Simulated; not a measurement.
**BH4NOSi: a spread of methods and bases**

How do the results and run time of BH4NOSi respond when the settings are drawn wide?

Computed with an electronic-structure code, Gaussian basis. Level: the settings change from run to run.

### 1 The molecule

The geometry comes from an earlier relaxation with PBE0-D4 in a triple-zeta def2 set; it is a stationary point, not always the lowest conformer.

SMILES `N[SiH]1BO1`, 8 atoms, charge 0, spin multiplicity 1.

Atoms are counted from 1 here; the program's logs count them from 0.

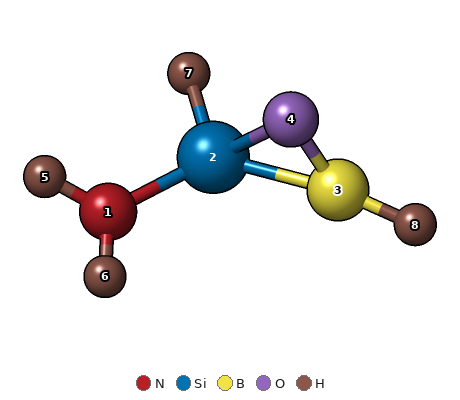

The geometry (nitrogen red, silicon blue, boron yellow, oxygen purple, hydrogen brown); atoms are numbered from 1 in the order of the file.

### 2 r2SCAN50/6-31G

Set apart from the defaults: charge +1, multiplicity 2, density fitting with cc-pVTZ-jkfit, the search for lower states set to light.

File in.yaml:

```yaml
crystal:
  periodic: [false, false, false]
  atoms:
    - {symbol: N, position_ang: [-0.994905, 1.113000, 0.227217]}
    - {symbol: Si, position_ang: [0.459573, 0.251172, 0.136415]}
    - {symbol: B, position_ang: [0.785688, -1.320883, -0.859131]}
    - {symbol: O, position_ang: [0.439798, -1.473508, 0.434157]}
    - {symbol: H, position_ang: [-1.260651, 1.645899, 1.038180]}
    - {symbol: H, position_ang: [-1.755249, 0.977169, -0.416225]}
    - {symbol: H, position_ang: [1.402431, 0.889136, 1.078515]}
    - {symbol: H, position_ang: [1.015617, -2.139186, -1.694928]}
basis:
  gaussian: {orbitals: 6-31G, fitting: {mean_field: cc-pVTZ-jkfit}}
total_charge: 1
magnetization: {spin_polarized: true, initial_magnetization: 1}
hamiltonian: {xc: {name: r2SCAN50}}
scf: {lower_state_search: light}
```

The run is started by

```sh
> dft run in.yaml --threads 2 --pin off --events-out ev --progress --plain --max-ram 4352MiB
```

What it wrote:

```text
Functional definition: r2SCAN50
  name "r2SCAN50"
  cite "Bursch, Neugebauer, Ehlert & Grimme, J. Chem. Phys. 156, 134105 (2022) doi:10.1063/5.0086040"
  cite "Furness, Kaplan, Ning, Perdew & Sun, J. Phys. Chem. Lett. 11, 8208 (2020) doi:10.1021/acs.jpclett.0c02405"
  cite "Furness, Kaplan, Ning, Perdew & Sun, J. Phys. Chem. Lett. 11, 9248 (2020) doi:10.1021/acs.jpclett.0c03077"
  parent r2scan
  parameter a = 0.5
  parameter k0 = 0.174
  parameter k1 = 0.065
  parameter a1 = 4.9479
  exchange = (1 - a)*r2scan_x(k0 = k0, k1 = k1, a1 = a1) + a*exact_x
  correlation = r2scan_c
478 factors; integrals over basis functions are off by at most 3.2e-3 eV
mean field evaluation 1: about -12127.1604 eV, gradient 5.6e1 eV
mean field evaluation 2: about -12109.7994 eV, gradient 8.4e1 eV
mean field evaluation 4: about -12139.8217 eV, gradient 5.9e0 eV
mean field evaluation 8: about -12139.9999 eV, gradient 1.8e-1 eV
mean field evaluation 16: about -12140.0014 eV, gradient 2.0e-3 eV
mean field -12140.00139170 eV, -446.1368223566 hartree, gradient 6.6e-5 eV, S^2 0.765763; 2 other end points of the search recorded, 0 dependent functions left out
reference -12140.00139715 eV, -446.1368225568 hartree; 19, 18 occupied and 29, 30 virtual orbitals, 478 factors
Total energy: -12140.00139715 eV, -446.1368225568 hartree
```

It took 2.3 s on 2 threads of AMD EPYC 7B13, shared host.

⟨S²⟩ 0.766.

### 3 r2SCAN50/x2c-TZVPPall

Changes to in.yaml since step 2:

```diff
@@ -12,6 +12,4 @@
 basis:
-  gaussian: {orbitals: 6-31G, fitting: {mean_field: cc-pVTZ-jkfit}}
-total_charge: 1
-magnetization: {spin_polarized: true, initial_magnetization: 1}
+  gaussian: {orbitals: x2c-TZVPPall}
 hamiltonian: {xc: {name: r2SCAN50}}
-scf: {lower_state_search: light}
+output: {forces: true}
```

Same command.

What it wrote:

```text
Functional definition: r2SCAN50
  name "r2SCAN50"
  cite "Bursch, Neugebauer, Ehlert & Grimme, J. Chem. Phys. 156, 134105 (2022) doi:10.1063/5.0086040"
  cite "Furness, Kaplan, Ning, Perdew & Sun, J. Phys. Chem. Lett. 11, 8208 (2020) doi:10.1021/acs.jpclett.0c02405"
  cite "Furness, Kaplan, Ning, Perdew & Sun, J. Phys. Chem. Lett. 11, 9248 (2020) doi:10.1021/acs.jpclett.0c03077"
  parent r2scan
  parameter a = 0.5
  parameter k0 = 0.174
  parameter k1 = 0.065
  parameter a1 = 4.9479
  exchange = (1 - a)*r2scan_x(k0 = k0, k1 = k1, a1 = a1) + a*exact_x
  correlation = r2scan_c
1113 factors; their error is unknown
mean field evaluation 1: about -12167.3890 eV, gradient 6.0e1 eV
mean field evaluation 2: about -12164.6102 eV, gradient 7.2e1 eV
mean field evaluation 4: about -12173.8804 eV, gradient 3.3e0 eV
mean field evaluation 8: about -12173.9001 eV, gradient 2.4e-2 eV
mean field evaluation 16: about -12173.9572 eV, gradient 6.2e-5 eV
mean field -12173.95724084 eV, -447.3846767962 hartree, gradient 6.2e-5 eV, S^2 0.000000; 0 other end points of the search recorded, 0 dependent functions left out
the calculation of the forces begins
reference -12173.95724798 eV, -447.3846770587 hartree; 19, 19 occupied and 172, 172 virtual orbitals, 1113 factors
Total energy: -12173.95724798 eV, -447.3846770587 hartree
Relativity: scalar
Atom 0 at    -0.994905     1.113000     0.227217 Å, force    -0.066163    -0.046867     0.037167 eV/Å
Atom 1 at     0.459573     0.251172     0.136415 Å, force    -0.235754    -0.374091     0.267792 eV/Å
Atom 2 at     0.785688    -1.320883    -0.859131 Å, force    -0.110359    -0.115304     0.439414 eV/Å
Atom 3 at     0.439798    -1.473508     0.434157 Å, force     0.136872     0.655855    -0.658351 eV/Å
Atom 4 at    -1.260651     1.645899     1.038180 Å, force     0.124781    -0.257841    -0.400427 eV/Å
Atom 5 at    -1.755249     0.977169    -0.416225 Å, force     0.357763     0.065204     0.326678 eV/Å
Atom 6 at     1.402431     0.889136     1.078515 Å, force    -0.162198    -0.101320    -0.185655 eV/Å
Atom 7 at     1.015617    -2.139186    -1.694928 Å, force    -0.044943     0.174364     0.173383 eV/Å
Dipole moment:    -0.264698     0.386224    -0.031822 e Å
```

Run time: 5.5 s. Hardware: 2 threads of AMD EPYC 7B13, shared host; peak memory 0.45 GiB.

Largest force 0.939 eV/Å, dipole 2.25 D.

### 4 LC-wPBE/cc-pVTZ-DK

Set apart from the defaults: the search for lower states set to full.

Changes to in.yaml since step 3:

```diff
@@ -12,4 +12,5 @@
 basis:
-  gaussian: {orbitals: x2c-TZVPPall}
-hamiltonian: {xc: {name: r2SCAN50}}
+  gaussian: {orbitals: cc-pVTZ-DK}
+hamiltonian: {xc: {name: LC-wPBE}}
+scf: {lower_state_search: full}
 output: {forces: true}
```

Launched as before.

What it wrote:

```text
Functional definition: LC-wPBE
  name "LC-wPBE"
  cite "Vydrov & Scuseria, J. Chem. Phys. 125, 234109 (2006) doi:10.1063/1.2409292"
  cite "Heyd & Scuseria, J. Chem. Phys. 120, 7274 (2004) doi:10.1063/1.1668634"
  cite "Ernzerhof & Perdew, J. Chem. Phys. 109, 3313 (1998) doi:10.1063/1.476928"
  cite "Perdew, Burke & Ernzerhof, Phys. Rev. Lett. 77, 3865 (1996) doi:10.1103/PhysRevLett.77.3865"
  parent pbe
  parameter omega = 0.4/bohr
  exchange = pbe_x_sr(omega) + exact_x_lr(omega)
  correlation = pbe_c
1067 factors; their error is unknown
340 factors; integrals over basis functions are off by at most 2.7e-5 eV
mean field evaluation 1: about -12165.8941 eV, gradient 6.5e1 eV
mean field evaluation 2: about -12163.8566 eV, gradient 7.5e1 eV
mean field evaluation 4: about -12172.9792 eV, gradient 3.6e0 eV
mean field evaluation 8: about -12173.0046 eV, gradient 3.1e-2 eV
mean field evaluation 16: about -12172.9616 eV, gradient 1.4e-4 eV
mean field -12172.96156326 eV, -447.3480863203 hartree, gradient 7.5e-5 eV, S^2 0.000000; 0 other end points of the search recorded, 0 dependent functions left out
the calculation of the forces begins
reference -12172.96156327 eV, -447.3480863205 hartree; 19, 19 occupied and 161, 161 virtual orbitals, 1067 factors
Total energy: -12172.96156327 eV, -447.3480863205 hartree
Relativity: scalar
Atom 0 at    -0.994905     1.113000     0.227217 Å, force    -0.137922     0.061512     0.012592 eV/Å
Atom 1 at     0.459573     0.251172     0.136415 Å, force     0.097246    -0.105992    -0.073106 eV/Å
Atom 2 at     0.785688    -1.320883    -0.859131 Å, force    -0.005451     0.155594     0.057379 eV/Å
Atom 3 at     0.439798    -1.473508     0.434157 Å, force    -0.020957    -0.129521     0.021079 eV/Å
Atom 4 at    -1.260651     1.645899     1.038180 Å, force     0.036676    -0.036298    -0.048672 eV/Å
Atom 5 at    -1.755249     0.977169    -0.416225 Å, force     0.046938     0.007213     0.026027 eV/Å
Atom 6 at     1.402431     0.889136     1.078515 Å, force    -0.005349    -0.005970    -0.050257 eV/Å
Atom 7 at     1.015617    -2.139186    -1.694928 Å, force    -0.011182     0.053462     0.054958 eV/Å
Dipole moment:    -0.279058     0.387308    -0.010250 e Å
```

It took 2.8 s on 2 threads of AMD EPYC 7B13, shared host.

Largest force 0.166 eV/Å, dipole 2.29 D.

### 5 B2GP-PLYP/def2-mTZVP

Options: multiplicity 3.

Changes to in.yaml since step 4:

```diff
@@ -12,5 +12,5 @@
 basis:
-  gaussian: {orbitals: cc-pVTZ-DK}
-hamiltonian: {xc: {name: LC-wPBE}}
-scf: {lower_state_search: full}
+  gaussian: {orbitals: def2-mTZVP}
+magnetization: {spin_polarized: true, initial_magnetization: 2}
+hamiltonian: {xc: {name: B2GP-PLYP}}
 output: {forces: true}
```

Launched as before.

What it wrote:

```text
Functional definition: B2GP-PLYP
  name "B2GP-PLYP"
  cite "Karton, Tarnopolsky, Lamère, Schatz & Martin, J. Phys. Chem. A 112, 12868 (2008) doi:10.1021/jp801805p"
  cite "Becke, Phys. Rev. A 38, 3098 (1988) doi:10.1103/PhysRevA.38.3098"
  cite "Lee, Yang & Parr, Phys. Rev. B 37, 785 (1988) doi:10.1103/PhysRevB.37.785"
  parameter a = 0.65
  parameter c = 0.36
  exchange = (1 - a)*b88_x + a*exact_x
  correlation = (1 - c)*lyp_c + c*(mp2_os + mp2_ss)
867 factors; integrals over basis functions are off by at most 9.9e-4 eV
mean field evaluation 1: about -12132.8261 eV, gradient 4.1e1 eV
mean field evaluation 2: about -12132.8665 eV, gradient 4.1e1 eV
mean field evaluation 4: about -12139.1475 eV, gradient 4.9e0 eV
mean field evaluation 8: about -12139.2787 eV, gradient 6.0e-1 eV
mean field evaluation 16: about -12139.2880 eV, gradient 9.0e-3 eV
mean field evaluation 32: about -12139.2880 eV, gradient 5.7e-6 eV
mean field -12139.28796834 eV, -446.1106045316 hartree, gradient 5.7e-6 eV, S^2 2.011683; 2 other end points of the search recorded, 0 dependent functions left out
8 core orbitals not correlated: weight in the atoms' cores, before any rotation towards them, 1.000 or more for the frozen orbitals, at most 0.000 for the correlated occupied ones
reference -12139.28809062 eV, -446.1106090252 hartree; 12, 10 occupied and 76, 78 virtual orbitals, 867 factors
second order -16.63317424 eV of doubles, -0.00000000 eV of singles
the calculation of the forces begins
Total energy: -12145.27603334 eV, -446.3306618615 hartree
Atom 0 at    -0.994905     1.113000     0.227217 Å, force     0.291816    -0.211158    -0.335757 eV/Å
Atom 1 at     0.459573     0.251172     0.136415 Å, force    -0.416068     0.492064     1.771844 eV/Å
Atom 2 at     0.785688    -1.320883    -0.859131 Å, force     0.339731    -2.555346    -2.682391 eV/Å
Atom 3 at     0.439798    -1.473508     0.434157 Å, force    -0.373055     1.249220     1.617254 eV/Å
Atom 4 at    -1.260651     1.645899     1.038180 Å, force     0.136795     0.330835     0.056617 eV/Å
Atom 5 at    -1.755249     0.977169    -0.416225 Å, force    -0.143569    -0.182087    -0.013423 eV/Å
Atom 6 at     1.402431     0.889136     1.078515 Å, force    -0.092976     0.006057    -0.161822 eV/Å
Atom 7 at     1.015617    -2.139186    -1.694928 Å, force     0.257326     0.870415    -0.252322 eV/Å
Dipole moment:    -0.352968     0.687787     0.139679 e Å
```

Wall time 8 s (2 threads of AMD EPYC 7B13, shared host).

Largest force 3.720 eV/Å, dipole 3.77 D, ⟨S²⟩ 2.012.

### 6 SVWN5/6-31++G**

Set apart from the defaults: atoms shaken by 0.08 Å.

File in.yaml:

```yaml
crystal:
  periodic: [false, false, false]
  atoms:
    - {symbol: N, position_ang: [-0.807719, 1.120342, 0.223974]}
    - {symbol: Si, position_ang: [0.447626, 0.145537, 0.221446]}
    - {symbol: B, position_ang: [0.787760, -1.320654, -0.826683]}
    - {symbol: O, position_ang: [0.584284, -1.374168, 0.490739]}
    - {symbol: H, position_ang: [-1.352189, 1.637590, 1.074311]}
    - {symbol: H, position_ang: [-1.851026, 0.951146, -0.490757]}
    - {symbol: H, position_ang: [1.419212, 0.862376, 1.081910]}
    - {symbol: H, position_ang: [1.021657, -2.218327, -1.634088]}
basis:
  gaussian: {orbitals: "6-31++G**"}
hamiltonian: {xc: {name: SVWN5}}
output: {forces: true}
```

Launched as before.

What it wrote:

```text
Functional definition: SVWN5
  name "SVWN5"
  cite "Dirac, Proc. Camb. Phil. Soc. 26, 376 (1930) doi:10.1017/S0305004100016108"
  cite "Slater, Phys. Rev. 81, 385 (1951) doi:10.1103/PhysRev.81.385"
  cite "Vosko, Wilk & Nusair, Can. J. Phys. 58, 1200 (1980) doi:10.1139/p80-159"
  exchange = slater_x
  correlation = vwn5_c
1008 factors; their error is unknown
mean field evaluation 1: about -12072.1972 eV, gradient 9.0e1 eV
mean field evaluation 2: about -11997.1689 eV, gradient 1.9e2 eV
mean field evaluation 4: about -12087.1526 eV, gradient 2.8e1 eV
mean field evaluation 8: about -12088.7416 eV, gradient 9.6e-2 eV
mean field evaluation 16: about -12088.6923 eV, gradient 5.2e-5 eV
mean field -12088.69232671 eV, -444.2512489965 hartree, gradient 5.2e-5 eV, S^2 0.000000; 0 other end points of the search recorded, 0 dependent functions left out
the calculation of the forces begins
reference -12088.69240455 eV, -444.2512518574 hartree; 19, 19 occupied and 85, 85 virtual orbitals, 1008 factors
Total energy: -12088.69240455 eV, -444.2512518574 hartree
Atom 0 at    -0.807719     1.120342     0.223974 Å, force   -10.272587     3.479124    -0.211201 eV/Å
Atom 1 at     0.447626     0.145537     0.221446 Å, force     3.169146     4.825773    -1.128911 eV/Å
Atom 2 at     0.787760    -1.320654    -0.826683 Å, force     0.584143    -0.577051    -2.331501 eV/Å
Atom 3 at     0.584284    -1.374168     0.490739 Å, force    -0.052736    -7.020523     2.706820 eV/Å
Atom 4 at    -1.352189     1.637590     1.074311 Å, force     2.177385    -1.421283    -2.022412 eV/Å
Atom 5 at    -1.851026     0.951146    -0.490757 Å, force     4.319765     0.359525     2.319603 eV/Å
Atom 6 at     1.419212     0.862376     1.081910 Å, force     0.219912     0.068660     0.133618 eV/Å
Atom 7 at     1.021657    -2.218327    -1.634088 Å, force    -0.145028     0.285774     0.533985 eV/Å
Dipole moment:    -0.476705     0.200841     0.080132 e Å
```

Wall time 0.95 s (2 threads of AMD EPYC 7B13, shared host).

Largest force 10.848 eV/Å, dipole 2.51 D.

[end of part 1 of 2]
